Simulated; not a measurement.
# GdSi2Rh3: parallel and opposed starts, part 2 of 2

Aim: find out whether GdSi2Rh3 carries moments, and which collinear order costs least.

Plane-wave spin-polarised DFT; first run at PBEsol with U = 6 eV on Gd f; each input names its own settings.

So far, largest site moment (μB): step 2 (order 1, typed as ferro +) 7.08; step 3 (start 2: antiferro q=(0,1/2,1/2) +−) 7.07.

## (4) Run 3 (antiferro q=(0,1/2,0) +−)

Level of this step: PBEsol with U = 6 eV on Gd f; plane-wave spin-polarised DFT, collinear, default PAW files, self-consistent single point.

The density is converged from the given moments; the state reached depends on that start.

The cell is doubled to 12 atoms to hold this order.

This run holds the same structure in another cell (c 6.611 → 3.649 Å, α 33.5 → 90.0°, β 114.6 → 90.0°).

input.yaml

```yaml
crystal:
  lattice:
    - [5.5129947586, 0.0, 0.0]
    - [-5.5129947586, 9.5487870238, 0.0]
    - [0.0, 0.0, 3.6489340221]
  atoms:
    - { symbol: Gd, position: [0.0, 0.0, 0.0], spin: 7.0 }
    - { symbol: Gd, position: [0.0, 0.5, 0.0], spin: -7.0 }
    - { symbol: Si, position: [0.66666667, 0.166666665, 0.0] }
    - { symbol: Si, position: [0.66666667, 0.666666665, 0.0] }
    - { symbol: Si, position: [0.33333333, 0.333333335, 0.0] }
    - { symbol: Si, position: [0.33333333, 0.833333335, 0.0] }
    - { symbol: Rh, position: [0.5, 0.0, 0.5] }
    - { symbol: Rh, position: [0.5, 0.5, 0.5] }
    - { symbol: Rh, position: [0.0, 0.25, 0.5] }
    - { symbol: Rh, position: [0.0, 0.75, 0.5] }
    - { symbol: Rh, position: [0.5, 0.25, 0.5] }
    - { symbol: Rh, position: [0.5, 0.75, 0.5] }
magnetization:
  spin_polarized: true
kpoints:
  mp_grid: { grid: [8, 4, 10] }
hamiltonian:
  xc: pbesol
  hubbard:
    sites: [{ species: Gd, l: f, u_eff: 6.0 }]
    projectors: ortho-atomic
scf:
  occupations: { method: fermi_dirac, width: 0.05 }
  lower_state_search: "off"
checkpoint:
  write: ground.run
  compress: false
  write_wavefunctions: false
  write_every: 100000
```

The run is started by

```console
dft run input.yaml --threads 4 --pin off --max-ram 8192MiB --backend cpu --events-out ev --progress --plain --runs-dir out
```

Numbers of over 12 decimals in the logs are rounded to 6 here.

The log of the run:

```text
[...]
Crystal: 12 atoms, lattice volume = 192.089 Å³
Basis set: ecut = 420 eV, 3713 PW (Γ)
Bands: 101, of which v1, the nominal top of the filled ones, is band 77 counted from 1 (76 counted from 0)
Symmetry: 8 space group operations
[...]
k-points: 78 of 320
[...]
Starting moments: Σ|m| = 14 μB on 2 of 12 sites
[...]
Free energy (F): -58986.691667 eV
[...]
Internal energy: -58986.668013 eV  (E = F + TS)
E sigma→0 (E₀):  -58986.679840 eV
Entropy (-TS):   -0.023654 eV (-1.971 meV/atom)
Fermi energy:    17.012744 eV
[...]
Occupation matrices written to <dir>
[key lines of the parts left out:]
SCF converged after 14 iterations
Magnetization: 0.0000 μB (77.0000 up, 77.0000 down)
```

Elapsed: 77 s, on 4 threads of Arm Neoverse V2, shared host; peak memory 2.6 GiB; 5.1 min of CPU time.

Site moment by atom:

```csv
atom,site moment (μB)
Gd1,7.07
Gd2,-7.07
Si3,0.00
Si4,0.00
Si5,0.00
Si6,0.00
Rh7,-0.02
Rh8,0.02
Rh9,0.00
Rh10,0.00
Rh11,0.00
Rh12,0.00
```

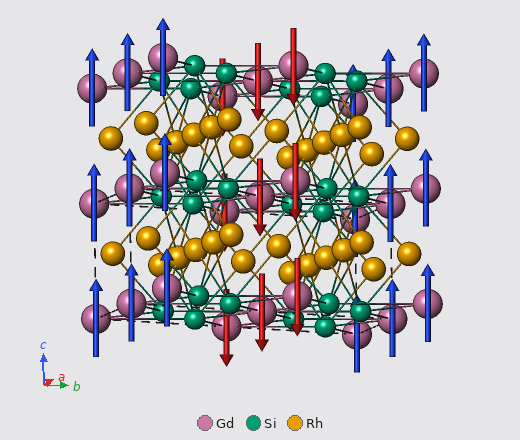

Site moment as arrows, the longest 7.07 μB. Up and down stand for the sign. Arrows give size and sign along the axis of quantisation, drawn up and down the page. The two directions have two colours. 2×1×2 cells are drawn. Some periodic images of atoms are drawn too.

The run ends antiferromagnetic, with moments up to 7.07 μB, 0.379 meV an atom above the first run in free energy.

## (5) Start 4: antiferro q=(0,0,1/2) +−

The cell is doubled to 12 atoms to hold this order.

This run holds the same structure in another cell (b 11.026 → 5.513 Å, c 3.649 → 7.298 Å).

input.yaml, the sections that differ from step 4:

```yaml
crystal:
  lattice:
    - [5.5129947586, 0.0, 0.0]
    - [-2.7564973793, 4.7743935119, 0.0]
    - [0.0, 0.0, 7.2978680442]
  atoms:
    - { symbol: Gd, position: [0.0, 0.0, 0.0], spin: 7.0 }
    - { symbol: Gd, position: [0.0, 0.0, 0.5], spin: -7.0 }
    - { symbol: Si, position: [0.66666667, 0.33333333, 0.0] }
    - { symbol: Si, position: [0.66666667, 0.33333333, 0.5] }
    - { symbol: Si, position: [0.33333333, 0.66666667, 0.0] }
    - { symbol: Si, position: [0.33333333, 0.66666667, 0.5] }
    - { symbol: Rh, position: [0.5, 0.0, 0.25] }
    - { symbol: Rh, position: [0.5, 0.0, 0.75] }
    - { symbol: Rh, position: [0.0, 0.5, 0.25] }
    - { symbol: Rh, position: [0.0, 0.5, 0.75] }
    - { symbol: Rh, position: [0.5, 0.5, 0.25] }
    - { symbol: Rh, position: [0.5, 0.5, 0.75] }
kpoints:
  mp_grid: { grid: [8, 8, 5] }
# magnetization, hamiltonian, scf, checkpoint: as in step 4
```

The log of the run:

```text
[...]
Crystal: 12 atoms, lattice volume = 192.089 Å³
Basis set: ecut = 420 eV, 3715 PW (Γ)
Bands: 101, of which v1, the nominal top of the filled ones, is band 77 counted from 1 (76 counted from 0)
Symmetry: 24 space group operations
[...]
k-points: 30 of 320
[...]
Starting moments: Σ|m| = 14 μB on 2 of 12 sites
[...]
Free energy (F): -58986.688646 eV
[...]
Internal energy: -58986.665080 eV  (E = F + TS)
E sigma→0 (E₀):  -58986.676863 eV
Entropy (-TS):   -0.023566 eV (-1.964 meV/atom)
Fermi energy:    17.013935 eV
[...]
Occupation matrices written to <dir>
[key lines of the parts left out:]
SCF converged after 12 iterations
Magnetization: 0.0000 μB (77.0000 up, 77.0000 down)
```

The job ended after 11 s (4 threads; peak memory 1.4 GiB; 41 s of CPU time).

The run ends antiferromagnetic, with moments up to 7.07 μB, 0.631 meV an atom above the first run in free energy.

## (6) Ranking

Lowest of the starts tried; no proof of the ground state. Ranking, by row:

```csv
typed order,final state,order kept,energy over the lowest (meV an atom),energy (meV a magnetic atom),largest moment (μB),net moment (μB a cell),atoms
"antiferro q=(0,1/2,1/2) +-",antiferromagnetic,yes,0,0,7.074,0,12
ferro +,ferromagnetic,yes,0.373,2.235,7.079,7.067,6
"antiferro q=(0,1/2,0) +-",antiferromagnetic,yes,0.752,4.51,7.071,0,12
"antiferro q=(0,0,1/2) +-",antiferromagnetic,yes,1.003,6.02,7.068,0,12
```

## (7) Summary of results

* lowest state found: antiferromagnetic (typed antiferro q=(0,1/2,1/2) +−)
* largest site moment in that state: 7.07 μB
* net moment a cell in that state: 0 μB
* next state: ferromagnetic, 2.24 meV a magnetic atom higher

Of the runs that finished, the antiferromagnetic state from the start «antiferro q=(0,1/2,1/2) +−» lies lowest, with moments up to 7.07 μB, 2.2 meV a magnetic atom below the next, a ferromagnetic state. The moments on Gd change by no more than 1 % between the orders, so they keep their size. These are free energies at a smearing of 0.05 eV.

What this leaves open: The k meshes of the cells are not all equivalent, which blurs small differences. Only free energies at a smearing of 0.05 eV are compared; with states at the Fermi level the differences shift at zero width. Only the starts of this study were tried, which is no proof of the ground state: further patterns and wavevectors are not in the ranking. The cell is a computed entry of a database, at its computed volume; whether it is the phase that this substance takes at low temperature was not checked, so the results belong to this structure alone. The program's own search for lower states was off in the run that this rests on. The 4f shell is half filled, so it carries no orbital moment to first order.

[Logs and program files are shortened in this print: banners, set-up blocks, solver, clock and traceback lines can be left out without a mark of their own.]

[Logs are printed without paths, hosts, clocks, repeated set-up lines and the standing remarks that a program may print on its own settings, such as how far it seeks lower states.]

[Hosts, paths, dates, database ids (printed as entryN), source tags and the programs' standing remarks are cut or masked in the printed files.]

[Where a cell is said to come from a database of computed structures, the database is the Materials Project.]
